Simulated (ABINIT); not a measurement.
# BP (P6_3mc): G0W0 in ABINIT against the bands in the screening, part 2 of 2

How does the gap of BP (P6_3mc) converge in the bands in the screening?

ABINIT 10.8.3; LDA and many-body steps on it, plane waves. Known limits of the many-body steps: not at the basis limit; coarse k mesh.

So far. Step 2 (Screening, 3×3×2 mesh, 16 bands, screening to 106.1 eV): Local fields lower ε∞ by 9 %. On a Γ-centred mesh this coarse the value itself is usually too large, while a short band sum pulls it down. Step 3 (16 bands): The gap on the mesh goes from 0.92 eV to 1.79 eV, a correction of +0.87 eV.

**5. 34 bands**

This step: G0W0 on LDA, plane waves, norm-conserving pseudopotentials.

Contents of run.abi:

```
acell 3*1.0 Angstrom
rprim 
  3.188315636131 0.000000000018 0.000000000000
  -1.594157818081 2.761162336164 0.000000000000
  0.000000000000 0.000000000000 5.290073530000
ntypat 2
znucl 5 15
natom 4
typat 1 1 2 2
xred 
  0.666666666667 0.333333333333 0.500407340000
  0.333333333333 0.666666666667 0.000407340000
  0.666666666667 0.333333333333 0.874592660000
  0.333333333333 0.666666666667 0.374592660000
pp_dirpath "pseudos"
pseudos "B.upf, P.upf"
ecut 34
ngkpt 3 3 2
nshiftk 1
shiftk 0 0 0
kptopt 1
chksymbreak 0
istwfk *1
occopt 1
irdwfk 1
optdriver 4
nband 34
gwcalctyp 0
ecutsigx 34
symsigma 1
nkptgw 2
kptgw 
  0.0000000000 0.0000000000 0.0000000000
  0.3333333333 0.3333333333 0.0000000000
bdgw 
  7 10
  6 11
ecuteps 3.9
irdscr 1
ppmodel 1
indata_prefix "in"
outdata_prefix "out"
tmpdata_prefix "tmp"
```

Run with:

```sh
$ OMP_NUM_THREADS=1 mpirun -n 4 abinit run.abi > log
```

What it wrote:

```text
.Version 10.8.3 of ABINIT. v10.8.2 released Aug 2026.

 Symmetries : space group P6_3 m c (#186); Bravais hP (primitive hexag.)
[... echo of the input left out ...]
== DATASET  1 ==================================================================
-   mpi_nproc: 4, omp_nthreads: 1 (-1 if OMP is not activated)

--- !DatasetInfo
iteration_state: {dtset: 1, }
dimensions: {natom: 4, nkpt: 6, mband: 34, nsppol: 1, nspinor: 1, nspden: 1, mpw: 2994, }
cutoff_energies: {ecut:  34.0, pawecutdg:  -1.0, }
electrons: {nelect:   1.60000000E+01, charge:   0.00000000E+00, occopt:   1.00000000E+00, tsmear:   1.00000000E-02, }

 SIGMA: Calculation of the GW corrections

 Based on a program developped by R.W. Godby, V. Olevano, G. Onida, and L. Reining.
 Incorporated in ABINIT by V. Olevano, G.-M. Rignanese, and M. Torrent.
.Using double precision arithmetic ; gwpc =  8

[... cell and pseudopotentials left out ...]
--------------------------------------------------------------------------------

 ==== K-mesh for the wavefunctions ====
 Number of points in the irreducible wedge :     6
[... list of points left out ...]
 Together with 12 symmetry operations and time-reversal symmetry
 yields    18 points in the full Brillouin Zone.

 ==== Q-mesh for screening function ====
 Number of points in the irreducible wedge :     6
[... list of points left out ...]
 Together with 12 symmetry operations and time-reversal symmetry
 yields    18 points in the full Brillouin Zone.

 vcoul_init : cutoff-mode = AUXILIARY_FUNCTION
 q-points for optical limit:   1
     1)      0.000010    0.000020    0.000030
 setmesh: FFT mesh size selected  =    27x   27x   54
          total number of points  =        39366

 Number of electrons calculated from density =   16.0000; Expected =   16.0000
[...]
number of omega for Sigma on real axis              0
 max omega for Sigma on real axis  [eV]           0.00
 zcut for avoiding poles [eV]                     0.10

 EPSILON^-1 parameters (SCR file):
 dimension of the eps^-1 matrix on file            123
 dimension of the eps^-1 matrix used               123
 number of plane-waves for wavefunctions          2973
 number of bands                                    34
 number of q-points in IBZ                           6
 number of frequencies                               2
 number of real frequencies                          1
 number of imag frequencies                          1

 matrix elements of self-energy operator (all in [eV])

 Perturbative Calculation

--- !SelfEnergy_ee
iteration_state: {dtset: 1, }
kpoint     : [   0.000,    0.000,    0.000, ]
spin       : 1
KS_gap     :    2.730
QP_gap     :    3.567
Delta_QP_KS:    0.838
data: !SigmaeeData |
     Band     E0 <VxcDFT>   SigX SigC(E0)      Z dSigC/dE  Sig(E)    E-E0       E
        7   7.603 -13.385 -15.355   2.332   0.801  -0.249 -13.095   0.290   7.893
        8   7.603 -13.385 -15.355   2.332   0.801  -0.249 -13.095   0.290   7.893
        9  10.332 -11.841  -6.800  -3.640   0.805  -0.242 -10.713   1.127  11.460
[...]
--- !SelfEnergy_ee
iteration_state: {dtset: 1, }
kpoint     : [   0.333,    0.333,    0.000, ]
spin       : 1
KS_gap     :    5.738
QP_gap     :    6.697
Delta_QP_KS:    0.959
data: !SigmaeeData |
     Band     E0 <VxcDFT>   SigX SigC(E0)      Z dSigC/dE  Sig(E)    E-E0       E
[...]
10  14.875 -12.471  -5.829  -4.802   0.784  -0.276 -11.029   1.442  16.317
       11  14.875 -12.471  -5.829  -4.802   0.784  -0.276 -11.029   1.442  16.317

== END DATASET(S) ==============================================================
================================================================================

 -outvars: echo values of variables after computation  --------
           etotal      0.0000000000E+00
            nband          34
             nkpt           6
          spgroup         186
 [... the other variables as echoed above ...]

 Calculation completed.
```

The job ended after 2.6 s (4 MPI ranks of Arm Neoverse V2, shared host; peak memory 0.09 GiB).

Numbers from this step:

```
G0W0 gap on the points computed              : 1.604 eV
starting gap on the mesh                     : 0.9250 eV
k of the valence top                         : 0, 0, 0
k of the conduction bottom                   : 0.3333, 0.3333, 0
Z at the valence top                         : 0.801
Z at the conduction bottom                   : 0.821
least direct G0W0 gap on the computed points : 3.567 eV
```

Against the run before, the gap moves by −0.188 eV.

**6. Screening, 3×3×2 mesh, 69 bands, screening to 106.1 eV**

This step: RPA screening on LDA, plane waves, norm-conserving pseudopotentials.

Changes to run.abi since step 5:

```diff
@@ -25,17 +25,8 @@
 irdwfk 1
-optdriver 4
-nband 34
-gwcalctyp 0
-ecutsigx 34
-symsigma 1
-nkptgw 2
-kptgw 
-  0.0000000000 0.0000000000 0.0000000000
-  0.3333333333 0.3333333333 0.0000000000
-bdgw 
-  7 10
-  6 11
+optdriver 3
+nband 69
 ecuteps 3.9
-irdscr 1
-ppmodel 1
+inclvkb 2
+awtr 1
+symchi 1
 indata_prefix "in"
```

What it wrote:

```text
.Version 10.8.3 of ABINIT. v10.8.2 released Aug 2026.

 Symmetries : space group P6_3 m c (#186); Bravais hP (primitive hexag.)
[... echo of the input left out ...]
== DATASET  1 ==================================================================
-   mpi_nproc: 4, omp_nthreads: 1 (-1 if OMP is not activated)

--- !DatasetInfo
iteration_state: {dtset: 1, }
dimensions: {natom: 4, nkpt: 6, mband: 69, nsppol: 1, nspinor: 1, nspden: 1, mpw: 2994, }
cutoff_energies: {ecut:  34.0, pawecutdg:  -1.0, }
[...]
--------------------------------------------------------------------------------
[... chi0 elements left out ...]
 For q-point:  0.000010 0.000020 0.000030
  dielectric constant =  12.9441
  dielectric constant without local fields =  14.2872

  Average fulfillment of the sum rule on Im[epsilon] for q-point    1 :     75.58  [%]
[... wings left out ...]
  q-point number  2        q = ( 0.333333, 0.000000, 0.000000) [r.l.u.]
--------------------------------------------------------------------------------
[... chi0 elements left out ...]
  Average fulfillment of the sum rule on Im[epsilon] for q-point    2 :     80.61  [%]

 [... 4 further q-points ...]
```

Wall time 4.5 s (4 MPI ranks); peak memory 0.44 GiB; 17 s of CPU time.

This step gave:

| Property | Result |
| --- | --- |
| ε∞ with local fields, on this mesh, along the program's q direction | 12.94 |
| the same without local fields | 14.29 |
| plasma frequency | 21.77 eV |
| plane waves in the screening matrix | 123 |

**7. 69 bands**

This step: G0W0 on LDA, plane waves, norm-conserving pseudopotentials.

Changes to run.abi since step 6:

```diff
@@ -25,8 +25,17 @@
 irdwfk 1
-optdriver 3
-nband 69
+optdriver 4
+nband 34
+gwcalctyp 0
+ecutsigx 34
+symsigma 1
+nkptgw 2
+kptgw 
+  0.0000000000 0.0000000000 0.0000000000
+  0.3333333333 0.3333333333 0.0000000000
+bdgw 
+  7 10
+  6 11
 ecuteps 3.9
-inclvkb 2
-awtr 1
-symchi 1
+irdscr 1
+ppmodel 1
 indata_prefix "in"
```

What it wrote:

```text
.Version 10.8.3 of ABINIT. v10.8.2 released Aug 2026.

 Symmetries : space group P6_3 m c (#186); Bravais hP (primitive hexag.)
[... echo of the input left out ...]
== DATASET  1 ==================================================================
-   mpi_nproc: 4, omp_nthreads: 1 (-1 if OMP is not activated)

--- !DatasetInfo
iteration_state: {dtset: 1, }
dimensions: {natom: 4, nkpt: 6, mband: 34, nsppol: 1, nspinor: 1, nspden: 1, mpw: 2994, }
cutoff_energies: {ecut:  34.0, pawecutdg:  -1.0, }
[...]
Band     E0 <VxcDFT>   SigX SigC(E0)      Z dSigC/dE  Sig(E)    E-E0       E
[...]
10  14.875 -12.471  -5.829  -4.869   0.782  -0.279 -11.085   1.386  16.261
       11  14.875 -12.471  -5.829  -4.869   0.782  -0.279 -11.085   1.386  16.261

== END DATASET(S) ==============================================================
================================================================================

 -outvars: echo values of variables after computation  --------
           etotal      0.0000000000E+00
            nband          34
             nkpt           6
          spgroup         186
 [... the other variables as echoed above ...]

 Calculation completed.
```

It took 2.6 s on 4 MPI ranks; peak memory 0.09 GiB; 9.6 s of CPU time.

Numbers from this step:

```
G0W0 gap on the points computed              : 1.570 eV
starting gap on the mesh                     : 0.9250 eV
k of the valence top                         : 0, 0, 0
k of the conduction bottom                   : 0.3333, 0.3333, 0
least direct G0W0 gap on the computed points : 3.546 eV
```

Against the run before, the gap moves by −0.034 eV.

**8. Side by side**

Times are wall times on 4 MPI ranks of Arm Neoverse V2, shared host. The host was busy with other work, so they are no guide to cost. A run's time includes the screening step that it read.

```
     run   mesh  bands  screening cutoff (eV)  DFT gap (eV)  gap on the mesh (eV)  direct (eV)  ε∞ used   time
16 bands  3×3×2     34                  106.1         0.925                 1.792        3.741    12.77    5 s
34 bands  3×3×2     34                  106.1         0.925                 1.604        3.567    12.89  5.8 s
69 bands  3×3×2     34                  106.1         0.925                 1.570        3.546    12.94    7 s
```

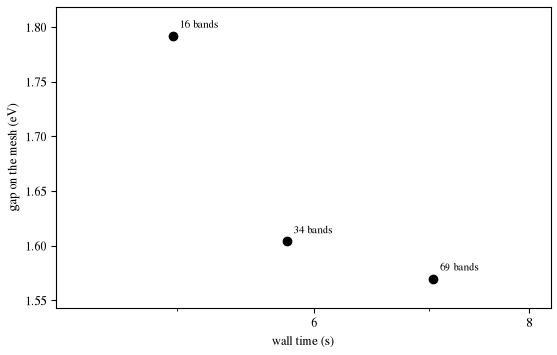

Result against wall time.

**9. Results**

```
16 bands     : 1.792 eV
34 bands     : 1.604 eV
69 bands     : 1.570 eV
known limits : not at the basis limit; coarse k mesh
```

The setting moved: bands in the screening. From 16 bands to 69 bands the gap moves by −0.22 eV. The last step still moves it by −0.034 eV. Bands and screening cutoff are coupled, so a series along one setting does not show full convergence. Bands and cutoff are finite, so the gap is not at the basis limit. The miss can reach some tenths of an eV and take either sign; the mesh is an error of its own. In the G0W0 runs levels were corrected at 2 k points alone, so a gap called «on the mesh» is the least over those, and an edge elsewhere would be missed. The 3×3×2 mesh is coarse for this cell, which bears on the long-range parts of exchange and screening.

[Paths, hosts, dates, memory and timing lines, banners, echoed tables and standing remarks are left out of the program output.]

[Logs are printed without paths, hosts, clocks, repeated set-up lines and the standing remarks that a program may print on its own settings, such as how far it seeks lower states.]

[Runs of the session that timed out or met a known fault of the program may be left out.]

[Hosts, paths, dates, database ids (printed as entryN), source tags and the programs' standing remarks are cut or masked in the printed files.]

[G0W0 gaps are taken among the corrected bands and points alone; a level outside them can change the order at an edge.]

[Where the unnamed code stands beside ABINIT at settings called matched, ABINIT's density can come from a denser mesh and the files from another edition; pairs whose starting gaps differed by over 0.03 eV were left out, so agreement reads better than it is.]
